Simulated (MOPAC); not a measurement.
# C8H7N (indole) at PM6-ORG

What is the adiabatic ionisation energy of C8H7N (indole) at PM6-ORG? 

Program for the calculation: MOPAC 23.2.5.

2 further runs of the same task are left out: 2 set aside as unsound or not needed.

**The experiment to reproduce.**

From CRC Handbook of Chemistry and Physics, for the gas at 298.15 K: heat of formation 37.4 kcal/mol.

The runs below are set against these values where they give the same quantity.

## Step 1: The structure to begin with

C8H7N: 16 atoms, total charge 0, spin state singlet. As SMILES, `c1ccc2[nH]ccc2c1`. All atoms were displaced at random from a relaxed shape. The run starts from this shape.

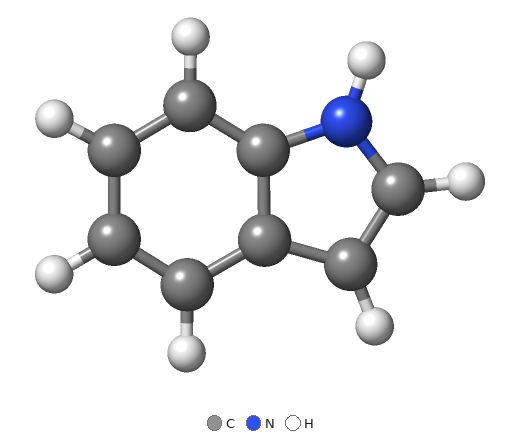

The structure, seen from a chosen angle (carbon grey, nitrogen blue, hydrogen white).

## Step 2: A geometry optimisation at PM6-ORG

mol.mop reads:

```
PM6-ORG CYCLES=300 DISP GRADIENTS GNORM=0.02 BONDS SINGLET THREADS=1 AUX(PRECISION=6)


C      0.419910    -1.411046     1.606230
C      1.519599    -1.392653     0.735340
C      1.502950    -0.582909    -0.377690
C      0.401475     0.211490    -0.576707
N      0.128029     1.098615    -1.600365
C     -1.101702     1.628726    -1.403443
C     -1.672238     1.113460    -0.243095
C     -0.724152     0.198921     0.283166
C     -0.689373    -0.622864     1.415620
H      0.444507    -2.042476     2.491533
H      2.356112    -2.049714     0.941017
H      2.348922    -0.562678    -1.056510
H      0.730743     1.317070    -2.381365
H     -1.514443     2.364676    -2.070878
H     -2.618779     1.364303     0.154268
H     -1.535291    -0.656772     2.081332
```

Started as:

```
mopac mol.mop
```

mol.out:

```text
MOPAC v23.2.5
PM6-ORG CALCULATION RESULTS
[...]
 *  GNORM      - EXIT WHEN GRADIENT NORM DROPS BELOW 0.020
[...]
           Empirical Formula: C8 H7 N  =    16 atoms
      MOLECULAR POINT GROUP   :   Cs
[...]
 CYCLE:     1 TIME:   0.008 TIME LEFT:  2.00D  GRAD.:   109.659 HEAT:  45.13472
[...]
 CYCLE:    52 TIME:   0.004 TIME LEFT:  2.00D  GRAD.:     0.025 HEAT:  41.23897
[...]
     SCF FIELD WAS ACHIEVED
[...]
                              SUM =         41.23897 KCAL/MOL = FINAL HEAT OF FORMATION
          TOTAL ENERGY            =      -1236.59644 EV
          ELECTRONIC ENERGY       =      -6057.32363 EV
          CORE-CORE REPULSION     =       4820.72720 EV
          COSMO AREA              =        151.59 SQUARE ANGSTROMS
          COSMO VOLUME            =        146.07 CUBIC ANGSTROMS
          GRADIENT NORM           =          0.02534          =       0.00633 PER ATOM
          IONIZATION POTENTIAL    =          8.229364 EV
          HOMO LUMO ENERGIES (EV) =         -8.229  0.593
          NO. OF FILLED LEVELS    =         22
          MOLECULAR WEIGHT        =        117.1500         POINT GROUP:  Cs
[...]
              NET ATOMIC CHARGES AND DIPOLE CONTRIBUTIONS
  ATOM NO.   TYPE          CHARGE      No. of ELECS.   s-Pop       p-Pop
    1          C          -0.099870        4.0999     1.02755     3.07232
    2          C          -0.033945        4.0339     1.02720     3.00675
    3          C          -0.113128        4.1131     1.02252     3.09060
    4          C           0.063396        3.9366     1.02147     2.91513
    5          N          -0.261037        5.2610     1.53495     3.72609
    6          C           0.018202        3.9818     1.02844     2.95336
    7          C          -0.142427        4.1424     1.02400     3.11843
    8          C          -0.055354        4.0554     1.02537     3.02998
    9          C          -0.022896        4.0229     1.02645     2.99645
   10          H           0.064066        0.9359     0.93593
   11          H           0.061114        0.9389     0.93889
   12          H           0.067478        0.9325     0.93252
[...]
 DIPOLE           X         Y         Z       TOTAL
 POINT-CHG.     0.309     0.547    -0.999     1.180
 HYBRID         0.421     0.230    -0.646     0.805
 SUM            0.730     0.777    -1.645     1.960
[...]
 * JOB ENDED NORMALLY *
[...]
```

Wall time 0.24 s (1 thread of Arm Neoverse V2, shared host).

Steps, from the record of the run:

| step | energy from the first frame kept (eV) | largest force (eV/Å) |
| --- | --- | --- |
| 0 | 0.0000 | 2.7685 |
| 3 | -0.1498 | 0.8039 |
| 6 | -0.1649 | 0.2887 |
| 9 | -0.1675 | 0.0819 |
| 12 | -0.1684 | 0.0757 |
| 15 | -0.1684 | 0.1457 |
| 18 | -0.1687 | 0.0665 |
| 21 | -0.1689 | 0.0121 |
| 24 | -0.1689 | 0.0125 |
| 27 | -0.1689 | 0.0065 |
| 30 | -0.1689 | 0.0044 |
| 33 | -0.1689 | 0.0017 |
| 36 | -0.1689 | 0.0007 |
| 39 | -0.1689 | 0.0005 |
| 42 | -0.1689 | 0.0005 |
| 45 | -0.1689 | 0.0008 |
| 48 | -0.1689 | 0.0005 |
| 51 | -0.1689 | 0.0006 |

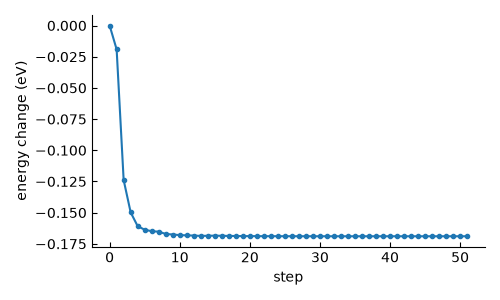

Energy along the run.

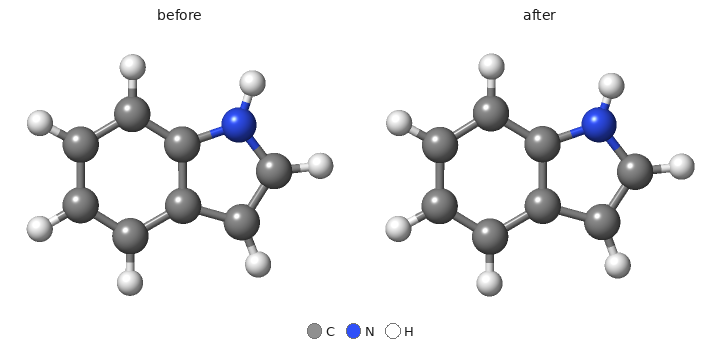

Before and after, at one scale.

After the run. Some bond lengths: C1–C2 1.414 Å, C2–C3 1.379 Å, C3–C4 1.406 Å, C4–N5 1.376 Å, N5–C6 1.385 Å, C6–C7 1.381 Å, C4–C8 1.428 Å, C7–C8 1.435 Å, C1–C9 1.380 Å, C8–C9 1.403 Å, C1–H10 1.085 Å, C2–H11 1.086 Å, C3–H12 1.083 Å, N5–H13 0.943 Å, C6–H14 1.083 Å, C7–H15 1.075 Å. Some angles: C1–C2–C3 121.6°, C2–C1–C9 121.5°, C2–C3–C4 117.2°, C3–C4–N5 130.3°, C3–C4–C8 121.9°, N5–C4–C8 107.7°, C4–N5–C6 109.2°, N5–C6–C7 109.3°, C6–C7–C8 107.2°, C4–C8–C7 106.5°.

## Step 3: The doublet cation: a geometry optimisation at PM6-ORG

c8h7n.mop reads:

```
pm6-org cycles=300 disp charge=1 gnorm=0.05 uhf doublet aux(precision=9) threads=1
C8H7N charge 1

C      0.417567 +1    -1.419100 +1     1.628730 +1
C      1.519882 +1    -1.399688 +1     0.743878 +1
C      1.532700 +1    -0.594378 +1    -0.375221 +1
C      0.401529 +1     0.208953 +1    -0.600474 +1
N      0.128594 +1     1.099403 +1    -1.613541 +1
C     -1.122838 +1     1.656273 +1    -1.406997 +1
C     -1.671666 +1     1.129331 +1    -0.254493 +1
C     -0.719640 +1     0.200237 +1     0.283750 +1
C     -0.695563 +1    -0.633172 +1     1.412061 +1
H      0.459105 +1    -2.071794 +1     2.494611 +1
H      2.372103 +1    -2.037331 +1     0.957766 +1
H      2.374419 +1    -0.575970 +1    -1.056796 +1
H      0.699070 +1     1.300818 +1    -2.337290 +1
H     -1.544469 +1     2.386968 +1    -2.085501 +1
H     -2.631220 +1     1.363970 +1     0.168868 +1
H     -1.538336 +1    -0.653595 +1     2.095119 +1
```

Started as:

```
mopac c8h7n.mop
```

c8h7n.out:

```text
MOPAC v23.2.5
PM6-ORG CALCULATION RESULTS
[...]
 *  GNORM      - EXIT WHEN GRADIENT NORM DROPS BELOW 0.050
[...]
           Empirical Formula: C8 H7 N  =    16 atoms
      MOLECULAR POINT GROUP   :   Cs
[...]
 CYCLE:     1 TIME:   0.027 TIME LEFT:  2.00D  GRAD.:   113.635 HEAT:  219.2147
[...]
 CYCLE:    35 TIME:   0.004 TIME LEFT:  2.00D  GRAD.:     0.049 HEAT:  215.6365
[...]
     SCF FIELD WAS ACHIEVED
[...]
                              SUM =        215.63649 KCAL/MOL = FINAL HEAT OF FORMATION
          TOTAL ENERGY            =      -1229.06274 EV
          ELECTRONIC ENERGY       =      -6032.21797 EV
          CORE-CORE REPULSION     =       4803.15523 EV
          COSMO AREA              =        151.94 SQUARE ANGSTROMS
          COSMO VOLUME            =        146.56 CUBIC ANGSTROMS
          GRADIENT NORM           =          0.04908          =       0.01227 PER ATOM
          IONIZATION POTENTIAL    =         13.888316 EV
          ALPHA SOMO LUMO (EV)    =        -13.888 -5.029
          BETA  SOMO LUMO (EV)    =        -14.402 -6.913
          NO. OF ALPHA ELECTRONS  =         22
          NO. OF BETA  ELECTRONS  =         21
          MOLECULAR WEIGHT        =        117.1500         POINT GROUP:  Cs
[...]
              NET ATOMIC CHARGES AND DIPOLE CONTRIBUTIONS
  ATOM NO.   TYPE          CHARGE      No. of ELECS.   s-Pop       p-Pop
    1          C          -0.041222        4.0412     1.04227     2.99895
    2          C           0.008327        3.9917     1.04534     2.94633
    3          C           0.016597        3.9834     1.04366     2.93975
    4          C          -0.022104        4.0221     1.03436     2.98775
    5          N           0.019002        4.9810     1.52312     3.45788
    6          C           0.091437        3.9086     1.06601     2.84255
    7          C           0.032458        3.9675     1.06378     2.90376
    8          C          -0.078196        4.0782     1.03094     3.04726
    9          C           0.051257        3.9487     1.04261     2.90614
   10          H           0.107582        0.8924     0.89242
   11          H           0.105364        0.8946     0.89464
   12          H           0.100395        0.8996     0.89960
[...]
 DIPOLE           X         Y         Z       TOTAL
 POINT-CHG.    -0.329     1.985    -2.482     3.195
 HYBRID         0.404     0.405    -0.872     1.042
 SUM            0.075     2.389    -3.354     4.119
[...]
                    (S**2)  =    1.003910
[...]
 * JOB ENDED NORMALLY *
[...]
```

Wall time 0.26 s (1 thread of Arm Neoverse V2, shared host).

Steps, from the record of the run:

| step | energy from the first frame kept (eV) | largest force (eV/Å) |
| --- | --- | --- |
| 0 | 0.0000 | 2.6714 |
| 2 | -0.1146 | 0.9254 |
| 4 | -0.1335 | 0.3718 |
| 6 | -0.1367 | 0.1750 |
| 8 | -0.1382 | 0.1769 |
| 10 | -0.1414 | 0.1288 |
| 12 | -0.1450 | 0.1703 |
| 14 | -0.1501 | 0.1138 |
| 16 | -0.1519 | 0.1208 |
| 18 | -0.1535 | 0.2452 |
| 20 | -0.1546 | 0.1131 |
| 22 | -0.1550 | 0.0251 |
| 24 | -0.1551 | 0.0177 |
| 26 | -0.1551 | 0.0056 |
| 28 | -0.1552 | 0.0040 |
| 30 | -0.1552 | 0.0024 |
| 32 | -0.1552 | 0.0013 |
| 34 | -0.1552 | 0.0009 |

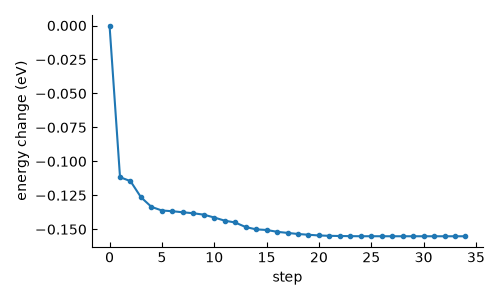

Energy along the run.

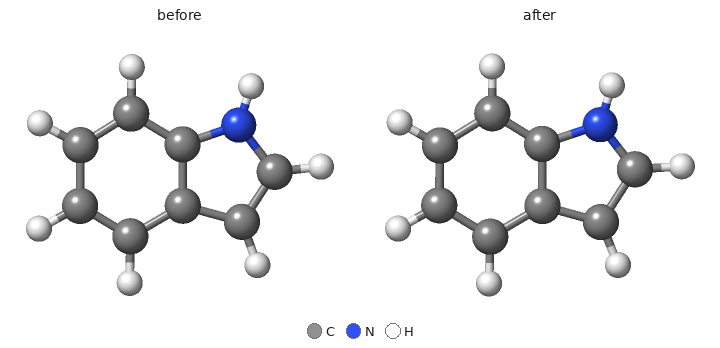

Before and after, at one scale.

After the run. Some bond lengths: C1–C2 1.392 Å, C2–C3 1.420 Å, C3–C4 1.372 Å, C4–N5 1.419 Å, N5–C6 1.328 Å, C6–C7 1.448 Å, C4–C8 1.445 Å, C7–C8 1.419 Å, C1–C9 1.406 Å, C8–C9 1.400 Å, C1–H10 1.091 Å, C2–H11 1.091 Å, C3–H12 1.089 Å, N5–H13 0.950 Å, C6–H14 1.096 Å, C7–H15 1.082 Å. Some angles: C1–C2–C3 121.5°, C2–C1–C9 121.7°, C2–C3–C4 116.8°, C3–C4–N5 130.3°, C3–C4–C8 122.8°, N5–C4–C8 106.9°, C4–N5–C6 110.1°, N5–C6–C7 109.5°, C6–C7–C8 106.7°, C4–C8–C7 106.8°.

## Step 4: Outcome

At PM6-ORG:

```
                                                               quantity           value
                                run 1, PM6-ORG: total energy at the end    -45.44408 Eh
                                          run 1, PM6-ORG: dipole moment          1.96 D
                                            run 1, PM6-ORG: HOMO energy        -8.23 eV
                                            run 1, PM6-ORG: LUMO energy         0.59 eV
                                          run 1, PM6-ORG: HOMO–LUMO gap         8.82 eV
                                      run 1, PM6-ORG: dispersion energy  -134.35 kJ/mol
                                      run 1, PM6-ORG: heat of formation   41.2 kcal/mol
                                doublet cation: total energy at the end    -45.16722 Eh
                             doublet cation: HOMO energy (over α and β)       -13.89 eV
                             doublet cation: LUMO energy (over α and β)        -6.91 eV
                                      doublet cation: dispersion energy  -131.48 kJ/mol
                                      doublet cation: heat of formation  215.6 kcal/mol
                                                   doublet cation: ⟨S²⟩           1.004
adiabatic ionisation energy (to the doublet cation, no zero-point term)        7.563 eV
```

**Reading.** The adiabatic ionisation energy (to the doublet cation, no zero-point term) is 7.56 eV (174 kcal/mol). The optimisation (run 1, PM6-ORG) took 51 steps and changed the energy by -0.169 eV. The measured heat of formation at 298 K is 37.4 kcal/mol (CRC Handbook of Chemistry and Physics); the method is off by +3.8 kcal/mol. ⟨S²⟩ (doublet cation) is 1.00 where a pure doublet has 0.75: the reference is spin-contaminated. The optimisation (doublet cation) took 34 steps and changed the energy by -0.155 eV.
